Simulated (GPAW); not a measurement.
**Magnetic state of Nd2O3 from several starts**

Aim: find out whether Nd2O3 carries moments, and which collinear order costs least.

Main program and level: GPAW 26.7.0; PBE with U = 6 eV on Nd f; plane waves with GPAW's PAW setups, scalar-relativistic.

## Step 1: The structure

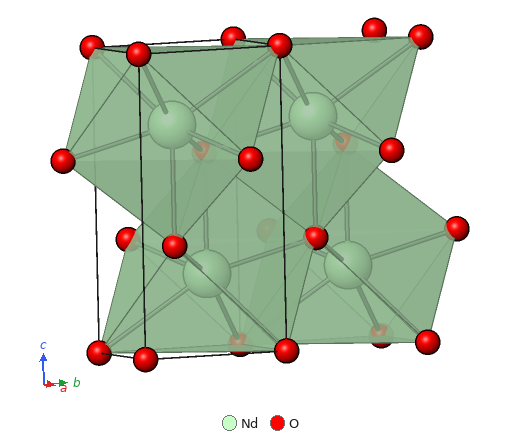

The cell as given, slightly off an axis (neodymium light green, oxygen red). 1×2×1 cells are drawn. Bonds to atoms that aren't drawn are left out. Some periodic images of atoms are drawn too.

The cell comes from a database of computed structures and need not be the stable phase.

## Step 2: Order 1, typed as ferro ++

Parallel moments need no larger cell; this start tests for a ferromagnetic state only. A Hubbard term is added for the open shell, at a value in common use.

Contents of order1.py:

```python
import json
import numpy as np
from ase import Atoms
from ase.parallel import paropen, parprint
from gpaw import GPAW

atoms = Atoms(['Nd', 'Nd', 'O', 'O', 'O'],
    cell=[[3.84716233, 0.0, 0.0],
         [-1.92358116, 3.33174031, 0.0],
         [0.0, 0.0, 6.02041543]],
    scaled_positions=[[0.66666667, 0.33333333, 0.75213994],
         [0.33333333, 0.66666667, 0.24786006],
         [0.66666667, 0.33333333, 0.35483716],
         [0.33333333, 0.66666667, 0.64516284],
         [0.0, 0.0, 0.0]],
    pbc=True,
    magmoms=[3.0, 3.0, 0.0, 0.0, 0.0])
atoms.calc = GPAW(mode={'name': 'pw', 'ecut': 700},
    xc='PBE',
    kpts={'size': (8, 8, 6), 'gamma': True},
    occupations={'name': 'fermi-dirac', 'width': 0.1},
    convergence={'density': 1e-05, 'energy': 1e-05},
    maxiter=200,
    setups={'Nd': ':f,6.0'},
    symmetry={'tolerance': 1e-4},
    txt='order1.txt')
e = atoms.get_potential_energy(force_consistent=True)
res = {'free_energy': e, 'energy_sigma0': atoms.get_potential_energy(), 'fermi_energy': atoms.calc.get_fermi_level()}
res['moments'] = atoms.get_magnetic_moments().tolist()
res['total'] = atoms.get_magnetic_moment()
parprint('site moments (muB):', np.round(res['moments'], 3))
parprint(f"total moment: {res['total']:.3f} muB")
parprint(f'free energy: {e:.6f} eV')
atoms.calc.write('order1.gpw')
with paropen('results.json', 'w') as f:
    json.dump(res, f)
```

On the command line:

```
OMP_NUM_THREADS=1 mpirun -n 4 gpaw python order1.py > order1.log
```

Numbers of over 12 decimals in the logs are rounded to 6 here.

What it wrote:

```text
site moments (muB): [ 2.934  2.934 -0.023 -0.023 -0.023]
total moment: 6.000 muB
free energy: -41.637601 eV

--- order1.txt ---
Input parameters:
  mode=PW(ecut=700),
  convergence={'density': 1e-05, 'energy': 1e-05},
  kpts=MonkhorstPack(size=(8, 8, 6), gamma=True),
  maxiter=200,
  occupations=Occupations(name='fermi-dirac', width=0.1),
  setups={'Nd': ':f,6.0'},
  symmetry=Symmetry(tolerance=0.0001),
  xc=XC(name='PBE')

Diagonalizing LCAO Hamiltonian
Converting LCAO to pw mode

         O   Nd

         Nd  O

       O

Atoms  # Å, Bohr magnetons
|   | symbol |         x |        y |        z |    initial magnetic moments |
|---|--------|-----------|----------|----------|-----------------------------|
| 0 |     Nd |  1.923581 | 1.110580 | 4.528195 | ( 0.0000,  0.0000,  3.0000) |
| 1 |     Nd | -0.000000 | 2.221160 | 1.492221 | ( 0.0000,  0.0000,  3.0000) |
| 2 |      O |  1.923581 | 1.110580 | 2.136267 | ( 0.0000,  0.0000,  0.0000) |
| 3 |      O | -0.000000 | 2.221160 | 3.884148 | ( 0.0000,  0.0000,  0.0000) |
| 4 |      O |  0.000000 | 0.000000 | 0.000000 | ( 0.0000,  0.0000,  0.0000) |

Unit cell  # Å
| periodic |         x |        y |        z |  lengths |     angles |
|----------|-----------|----------|----------|----------|------------|
|      yes |  3.847162 | 0.000000 | 0.000000 | 3.847162 |  90.000000 |
|      yes | -1.923581 | 3.331740 | 0.000000 | 3.847162 |  90.000000 |
|      yes |  0.000000 | 0.000000 | 6.020415 | 6.020415 | 120.000000 |

Number of symmetries: 12

BZ-sampling:
  Number of BZ points: 384
  Number of IBZ points: 50

  Monkhorst-Pack size: [8, 8, 6]
  Monkhorst-Pack shift: [0.0625, 0.0625, 0.083333]

K-points  # in reciprocal-cell coordinates
|     |                                coordinates |     weight |
|-----|--------------------------------------------|------------|
|   0 | (  0.00000000,   0.00000000,   0.00000000) | 0.00260417 |
|   1 | (  0.00000000,   0.00000000,   0.16666667) | 0.00520833 |
|   2 | (  0.00000000,   0.00000000,   0.33333333) | 0.00520833 |
|   3 | (  0.00000000,   0.00000000,   0.50000000) | 0.00260417 |
|   4 | (  0.12500000,   0.00000000,  -0.33333333) | 0.01562500 |
|   5 | (  0.12500000,   0.00000000,  -0.16666667) | 0.01562500 |
|   6 | (  0.12500000,   0.00000000,   0.00000000) | 0.01562500 |
|   7 | (  0.12500000,   0.00000000,   0.16666667) | 0.01562500 |
|   8 | (  0.12500000,   0.00000000,   0.33333333) | 0.01562500 |
|   9 | (  0.12500000,   0.00000000,   0.50000000) | 0.01562500 |
| ... |                                            |            |
|  49 | (  0.50000000,   0.50000000,   0.50000000) | 0.00781250 |

Plane wave coefficients: 3272
Cutoff: 700.0 eV

Spin-components: 2 (collinear spins)
Bands:           36
Projectors:      31
Spin-degeneracy: 1
Datatype:        complex128

Parallelization:
  kpt:    4
  domain: 1
  band:   1

Density:
  Valence electrons: 46.0
  Components: 2
  Grid points: [24 24 40]
  Charge: 0.0  # |e|

Potential:
  Grid points: [24 24 40]

species:
  Nd:
    name:    Neodymium
    Z:       60.0
    valence: 14
    core:    46
    charge:  0.0  # [|e|]
    Hubbard: {U: 6.0,  # eV
              l: 3,
              scale: True}
    compensation charges:
      type: gauss
      rc: 0.35  # [Å]
      lmax: 2
    cutoffs:
      filter: 1.17  # [Å]
      core: 2.04  # [Å]
    projectors
    | kind |    occ | energy [eV] | rcut [Å] |
    |------|--------|-------------|----------|
    |   5s |  2.000 |     -40.464 |    1.164 |
    |   6s |  2.000 |      -3.502 |    1.164 |
    |   5p |  6.000 |     -22.090 |    1.164 |
    |   6p |  0.000 |      -1.232 |    1.164 |
    |   5d |  0.000 |      -1.918 |    1.164 |
    |   4f |  4.000 |      -1.747 |    1.164 |
    |    d |        |      25.294 |    1.164 |
    |    f |        |      25.464 |    1.164 |

    Using partial waves for Nd as LCAO basis

  O:
    name:    Oxygen
    Z:       8.0
    valence: 6
    core:    2
    charge:  0.0  # [|e|]
    compensation charges:
      type: gauss
      rc: 0.21  # [Å]
      lmax: 2
    cutoffs:
      filter: 1.17  # [Å]
      core: 0.83  # [Å]
    projectors
    | kind |    occ | energy [eV] | rcut [Å] |
    |------|--------|-------------|----------|
    |   2s |  2.000 |     -23.961 |    0.688 |
    |   2p |  4.000 |      -9.029 |    0.598 |
    |    s |        |       3.251 |    0.688 |
    |    p |        |      18.182 |    0.598 |
    |    d |        |       0.000 |    0.619 |

    Using partial waves for O as LCAO basis

Reference energy: -529884.345956  # eV

eigensolver:
  PPCG
  Converge bands: occupied
  niter=2

density mixing:
  MSR1-Mixer
  Pratt-step length: 0.05
  Maximum mixing coefficient: 0.75
  Old densities: 10
  SVD Regularization: 0.005
  Good broyden scale: 1.0
  Trust region scale: 1.0
  Backstep threshold: 4.0
  History deletion threshold: 6.0
  Fourier metric: weight=20.0, sigma=0.015

occupation numbers:
  Fermi-Dirac:
    width: 0.1000  # eV

poisson solver:
  ecut: 5600.0  # eV

xc functional:
  name: PBE with 2 nearest neighbor stencil

convergence criteria:
- Maximum integral of absolute [dens]ity change: 1e-05 electrons / valence electron
- Maximum [total energy] change in last 3 cyles: 1e-05 eV / valence electron
- Maximum integral of absolute [eigenst]ate change: 4e-08 eV^2 / valence electron
maximum number of iterations: 200

SCF iterations
|iter     |      energy | eigst |  dens |  magmom |
|---------|-------------|-------|-------|---------|
|iter:   1|       0s |  -53.646151 | +0.70 |       |  +6.0087|
|iter:   2|       4s |  -39.168559 | -0.34 | -0.43 |  +5.7633|
|iter:   3|       9s |  -32.601865 | -0.14 | -0.74 |  +5.7287|
|iter:   4|      13s |  -32.339806 | -0.34 | -1.05 |  +5.8057|
|iter:   5|      18s |  -34.198550 | -1.02 | -1.18 |  +5.8567|
|iter:   6|      22s |  -38.678131 | -1.18 | -1.25 |  +5.8952|
|iter:   7|      27s |  -41.196727 | -1.10 | -1.48 |  +5.9389|
|iter:   8|      31s |  -41.214023 | -1.75 | -1.91 |  +5.9489|
|iter:   9|      36s |  -41.336384 | -2.77 | -2.10 |  +5.9492|
|iter:  10|      40s |  -41.456893 | -3.12 | -2.22 |  +5.9544|
[... 18 iterations left out ...]
|iter:  29|     125s |  -41.637417 | -3.72 | -3.24 |  +6.0000|
|iter:  30|     129s |  -41.637314 | -5.00 | -4.06 |  +5.9999|
|iter:  31|     134s |  -41.637452c| -4.09 | -3.76 |  +5.9999|
|iter:  32|     138s |  -41.637583c| -5.04 | -4.03 |  +6.0000|
|iter:  33|     143s |  -41.637587c| -6.02 | -4.68 |  +6.0000|
|iter:  34|     147s |  -41.637592c| -6.54 | -4.75 |  +6.0000|
|iter:  35|     152s |  -41.637597c| -6.63 | -5.19c|  +6.0000|
|iter:  36|     156s |  -41.637600c| -6.46 | -5.47c|  +6.0000|
|iter:  37|     160s |  -41.637601c| -6.74 | -5.68c|  +6.0000|
|iter:  38|     164s |  -41.637601c| -7.60c| -5.94c|  +6.0000|

Converged in 38 steps
Energy contributions relative to reference atoms: (reference = -529884.345956)

Energy contributions:
  Kinetic:         -71.858812
  Coulomb:          50.079760
  Zero:              5.242093
  External:          0.000000
  Xc:              -25.100641
  Entropy:          -0.000000
  Spinorbit:         0.000000
  ----------------------------
  Free energy:     -41.637601
  Extrapolated:    -41.637601

dipole moment: (-5.406418, -9.364191, -16.920983)  # |e|*Ang

Total magnetic moment: (0.000000, 0.000000, 6.000000)

Local magnetic moments
|        x |        y |         z |
|----------|----------|-----------|
| 0.000000 | 0.000000 |  2.933865 |  # Nd   0
| 0.000000 | 0.000000 |  2.933865 |  # Nd   1
| 0.000000 | 0.000000 | -0.022937 |  # O    2
| 0.000000 | 0.000000 | -0.022937 |  # O    3
| 0.000000 | 0.000000 | -0.022705 |  # O    4

Fermi level: 9.892
Eigenvalues  # (at kpt = [0.000, 0.000, 0.000])
| band index |      eig [eV] | occ [0-1] |      eig [eV] | occ [0-1] |
|------------|---------------|-----------|---------------|-----------|
|          0 |       -27.590 |     1.000 |       -26.224 |     1.000 |
|        ... |               |           |               |           |
|         15 |         5.395 |     1.000 |         5.613 |     1.000 |
|         16 |         5.508 |     1.000 |         6.099 |     1.000 |
|         17 |         5.906 |     1.000 |         7.551 |     1.000 |
|         18 |         5.906 |     1.000 |         7.551 |     1.000 |
|         19 |         5.941 |     1.000 |         7.868 |     1.000 |
|         20 |         6.227 |     1.000 |        12.642 |     0.000 |
|         21 |         6.228 |     1.000 |        13.080 |     0.000 |
|         22 |         6.315 |     1.000 |        13.175 |     0.000 |
|         23 |         8.006 |     1.000 |        13.175 |     0.000 |
|         24 |         8.006 |     1.000 |        14.011 |     0.000 |
|         25 |         8.274 |     1.000 |        14.117 |     0.000 |
|         26 |        12.223 |     0.000 |        14.117 |     0.000 |
|         27 |        12.223 |     0.000 |        14.169 |     0.000 |
|         28 |        12.300 |     0.000 |        14.247 |     0.000 |
|         29 |        12.314 |     0.000 |        14.264 |     0.000 |
|         30 |        12.390 |     0.000 |        14.329 |     0.000 |
|        ... |               |           |               |           |
|         35 |        12.858 |     0.000 |        15.910 |     0.000 |

Gap: 3.348 eV
Transition (v -> c):
  (s=0, k=0, n=25, [0.00, 0.00, 0.00]) -> (s=0, k=46, n=26, [0.50, 0.50, 0.00])
Direct/indirect transitions are different
Direct gap: 3.924 eV
Transition at: (s=0, k=32, n=25, [0.38, 0.38, 0.00])
```

Wall time 2.9 min (4 MPI ranks of Arm Neoverse V2, shared host); peak memory 1.2 GiB.

Spin moment in the augmentation sphere by atom:

```csv
atom,spin moment in the augmentation sphere (μB)
Nd1,2.93
Nd2,2.93
O3,-0.02
O4,-0.02
O5,-0.02
```

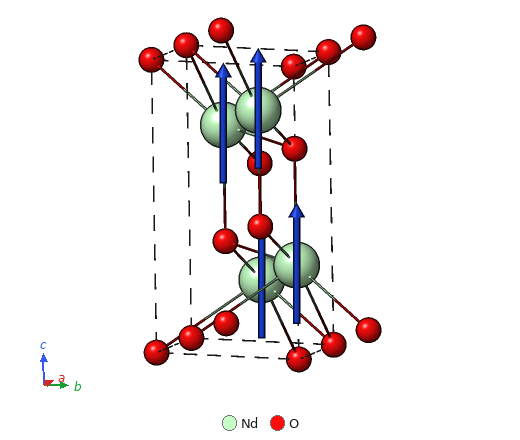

Spin moment in the augmentation sphere as arrows, the longest 2.93 μB. Up and down stand for the sign. Arrows give size and sign along the axis of quantisation, drawn up and down the page. Bonds to atoms that aren't drawn are left out. 2×1×1 cells are drawn. Some periodic images of atoms are drawn too.

Numbers from this step:

| Property | Result |
| --- | --- |
| magnetization | 6 μB |
| final state | ferromagnetic |

After 38 cycles the largest moment stands at 2.93 μB.

## Step 3: Run 2 (antiferro +-)

Another pattern of signs weighs the neighbour shells otherwise.

order2.py is the script of step 2 with these lines changed:

```diff
@@ -16,3 +16,3 @@
     pbc=True,
-    magmoms=[3.0, 3.0, 0.0, 0.0, 0.0])
+    magmoms=[3.0, -3.0, 0.0, 0.0, 0.0])
 atoms.calc = GPAW(mode={'name': 'pw', 'ecut': 700},
@@ -25,3 +25,3 @@
     symmetry={'tolerance': 1e-4},
-    txt='order1.txt')
+    txt='order2.txt')
 e = atoms.get_potential_energy(force_consistent=True)
@@ -33,3 +33,3 @@
 parprint(f'free energy: {e:.6f} eV')
-atoms.calc.write('order1.gpw')
+atoms.calc.write('order2.gpw')
 with paropen('results.json', 'w') as f:
```

On the command line:

```
OMP_NUM_THREADS=1 mpirun -n 4 gpaw python order2.py > order2.log
```

What it wrote:

```text
site moments (muB): [ 2.933 -2.933  0.015 -0.015 -0.   ]
total moment: 0.000 muB
free energy: -41.638353 eV

--- order2.txt ---
Input parameters:
  mode=PW(ecut=700),
  convergence={'density': 1e-05, 'energy': 1e-05},
  kpts=MonkhorstPack(size=(8, 8, 6), gamma=True),
  maxiter=200,
  occupations=Occupations(name='fermi-dirac', width=0.1),
  setups={'Nd': ':f,6.0'},
  symmetry=Symmetry(tolerance=0.0001),
  xc=XC(name='PBE')

Diagonalizing LCAO Hamiltonian
Converting LCAO to pw mode

         O   Nd

         Nd  O

       O

Atoms  # Å, Bohr magnetons
|   | symbol |         x |        y |        z |    initial magnetic moments |
|---|--------|-----------|----------|----------|-----------------------------|
| 0 |     Nd |  1.923581 | 1.110580 | 4.528195 | ( 0.0000,  0.0000,  3.0000) |
| 1 |     Nd | -0.000000 | 2.221160 | 1.492221 | ( 0.0000,  0.0000, -3.0000) |
| 2 |      O |  1.923581 | 1.110580 | 2.136267 | ( 0.0000,  0.0000,  0.0000) |
| 3 |      O | -0.000000 | 2.221160 | 3.884148 | ( 0.0000,  0.0000,  0.0000) |
| 4 |      O |  0.000000 | 0.000000 | 0.000000 | ( 0.0000,  0.0000,  0.0000) |

Unit cell  # Å
| periodic |         x |        y |        z |  lengths |     angles |
|----------|-----------|----------|----------|----------|------------|
|      yes |  3.847162 | 0.000000 | 0.000000 | 3.847162 |  90.000000 |
|      yes | -1.923581 | 3.331740 | 0.000000 | 3.847162 |  90.000000 |
|      yes |  0.000000 | 0.000000 | 6.020415 | 6.020415 | 120.000000 |

Number of symmetries: 6

BZ-sampling:
  Number of BZ points: 384
  Number of IBZ points: 50

  Monkhorst-Pack size: [8, 8, 6]
  Monkhorst-Pack shift: [0.0625, 0.0625, 0.083333]

Plane wave coefficients: 3272
Cutoff: 700.0 eV

Spin-components: 2 (collinear spins)
Bands:           32
Projectors:      31
Spin-degeneracy: 1
Datatype:        complex128

Parallelization:
  kpt:    4
  domain: 1
  band:   1

Density:
  Valence electrons: 46.0
  Components: 2
  Grid points: [24 24 40]
  Charge: 0.0  # |e|

Potential:
  Grid points: [24 24 40]

[... setups left out ...]
Reference energy: -529884.345956  # eV

eigensolver:
  PPCG
  Converge bands: occupied
  niter=2

density mixing:
  MSR1-Mixer
  Pratt-step length: 0.05
  Maximum mixing coefficient: 0.75
  Old densities: 10
  SVD Regularization: 0.005
  Good broyden scale: 1.0
  Trust region scale: 1.0
  Backstep threshold: 4.0
  History deletion threshold: 6.0
  Fourier metric: weight=20.0, sigma=0.015

occupation numbers:
  Fermi-Dirac:
    width: 0.1000  # eV

poisson solver:
  ecut: 5600.0  # eV

xc functional:
  name: PBE with 2 nearest neighbor stencil

convergence criteria:
- Maximum integral of absolute [dens]ity change: 1e-05 electrons / valence electron
- Maximum [total energy] change in last 3 cyles: 1e-05 eV / valence electron
- Maximum integral of absolute [eigenst]ate change: 4e-08 eV^2 / valence electron
maximum number of iterations: 200

SCF iterations
|iter     |      energy | eigst |  dens |  magmom |
|---------|-------------|-------|-------|---------|
|iter:   1|       0s |  -53.659107 | +0.74 |       |  +0.0000|
|iter:   2|       4s |  -39.155691 | -0.25 | -0.43 |  +0.0000|
|iter:   3|       8s |  -32.749989 | -0.04 | -0.76 |  +0.0000|
|iter:   4|      12s |  -32.508917 | -0.30 | -1.04 |  -0.0000|
|iter:   5|      16s |  -35.416103 | -0.94 | -1.18 |  +0.0000|
|iter:   6|      20s |  -39.800547 | -1.14 | -1.25 |  +0.0000|
|iter:   7|      23s |  -41.332367 | -1.63 | -1.57 |  +0.0000|
|iter:   8|      27s |  -41.509311 | -2.80 | -1.96 |  +0.0000|
|iter:   9|      31s |  -41.573655 | -2.91 | -2.15 |  -0.0000|
|iter:  10|      35s |  -41.578377 | -3.32 | -2.33 |  -0.0000|
[... 14 iterations left out ...]
|iter:  25|      94s |  -41.636632 | -3.77 | -3.90 |  -0.0000|
|iter:  26|      98s |  -41.637509 | -4.04 | -4.01 |  -0.0000|
|iter:  27|     102s |  -41.638124 | -3.88 | -3.93 |  +0.0000|
|iter:  28|     106s |  -41.638339 | -4.55 | -4.04 |  -0.0000|
|iter:  29|     110s |  -41.638319c| -5.09 | -4.56 |  -0.0000|
|iter:  30|     113s |  -41.638346c| -5.10 | -4.20 |  -0.0000|
|iter:  31|     117s |  -41.638352c| -5.58 | -5.05c|  -0.0000|
|iter:  32|     121s |  -41.638353c| -6.51 | -5.05c|  -0.0000|
|iter:  33|     125s |  -41.638353c| -6.95 | -5.06c|  +0.0000|
|iter:  34|     129s |  -41.638353c| -7.70c| -5.36c|  +0.0000|

Converged in 34 steps
Energy contributions relative to reference atoms: (reference = -529884.345956)

Energy contributions:
  Kinetic:         -71.887490
  Coulomb:          50.103653
  Zero:              5.242105
  External:          0.000000
  Xc:              -25.096622
  Entropy:          -0.000000
  Spinorbit:         0.000000
  ----------------------------
  Free energy:     -41.638353
  Extrapolated:    -41.638353

dipole moment: (-5.406429, -9.364210, -16.921017)  # |e|*Ang

Total magnetic moment: (0.000000, 0.000000, 0.000000)

Local magnetic moments
|        x |        y |         z |
|----------|----------|-----------|
| 0.000000 | 0.000000 |  2.932935 |  # Nd   0
| 0.000000 | 0.000000 | -2.932935 |  # Nd   1
| 0.000000 | 0.000000 |  0.014740 |  # O    2
| 0.000000 | 0.000000 | -0.014740 |  # O    3
| 0.000000 | 0.000000 | -0.000000 |  # O    4

Fermi level: 9.907
Eigenvalues  # (at kpt = [0.000, 0.000, 0.000])
| band index |      eig [eV] | occ [0-1] |      eig [eV] | occ [0-1] |
|------------|---------------|-----------|---------------|-----------|
|          0 |       -27.531 |     1.000 |       -27.531 |     1.000 |
|        ... |               |           |               |           |
|         15 |         5.512 |     1.000 |         5.512 |     1.000 |
|         16 |         5.650 |     1.000 |         5.650 |     1.000 |
|         17 |         6.056 |     1.000 |         6.056 |     1.000 |
|         18 |         6.057 |     1.000 |         6.057 |     1.000 |
|         19 |         6.265 |     1.000 |         6.265 |     1.000 |
|         20 |         7.791 |     1.000 |         7.791 |     1.000 |
|         21 |         7.792 |     1.000 |         7.792 |     1.000 |
|         22 |         8.075 |     1.000 |         8.075 |     1.000 |
|         23 |        12.304 |     0.000 |        12.304 |     0.000 |
|         24 |        12.304 |     0.000 |        12.304 |     0.000 |
|         25 |        12.306 |     0.000 |        12.306 |     0.000 |
|         26 |        12.527 |     0.000 |        12.527 |     0.000 |
|         27 |        12.695 |     0.000 |        12.695 |     0.000 |
|         28 |        12.956 |     0.000 |        12.956 |     0.000 |
|         29 |        12.956 |     0.000 |        12.956 |     0.000 |
|         30 |        13.392 |     0.000 |        13.392 |     0.000 |
|         31 |        14.109 |     0.000 |        14.109 |     0.000 |

Gap: 3.745 eV
Transition (v -> c):
  (s=0, k=0, n=22, [0.00, 0.00, 0.00]) -> (s=1, k=46, n=23, [0.50, 0.50, 0.00])
Direct/indirect transitions are different
Direct gap: 4.193 eV
Transition at: (s=1, k=32, n=22, [0.38, 0.38, 0.00])
```

It took 2.4 min on 4 MPI ranks; peak memory 1.1 GiB.

Spin moment in the augmentation sphere by atom:

```csv
atom,spin moment in the augmentation sphere (μB)
Nd1,2.93
Nd2,-2.93
O3,0.01
O4,-0.01
O5,0.00
```

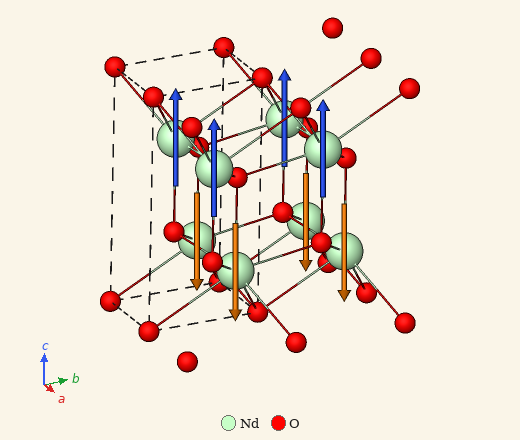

Spin moment in the augmentation sphere as arrows, the longest 2.93 μB. Up and down stand for the sign. Arrows give size and sign along the axis of quantisation, drawn up and down the page. The two directions have two colours. Bonds to atoms that aren't drawn are left out. 2×2×1 cells are drawn. Some periodic images of atoms are drawn too.

This step gave:

```yaml
magnetization: 0 μB
final_state: antiferromagnetic
```

It lies 0.376 meV a seeded atom under the first start, and its largest moment is 2.93 μB against 2.93 μB.

[end of part 1 of 2]

[Logs and program files are shortened in this print: banners, set-up blocks, solver, clock and traceback lines can be left out without a mark of their own.]

[Logs are printed without paths, hosts, clocks, repeated set-up lines and the standing remarks that a program may print on its own settings, such as how far it seeks lower states.]

[Hosts, paths, dates, database ids (printed as entryN), source tags and the programs' standing remarks are cut or masked in the printed files.]

[Where a cell is said to come from a database of computed structures, the database is the Materials Project.]
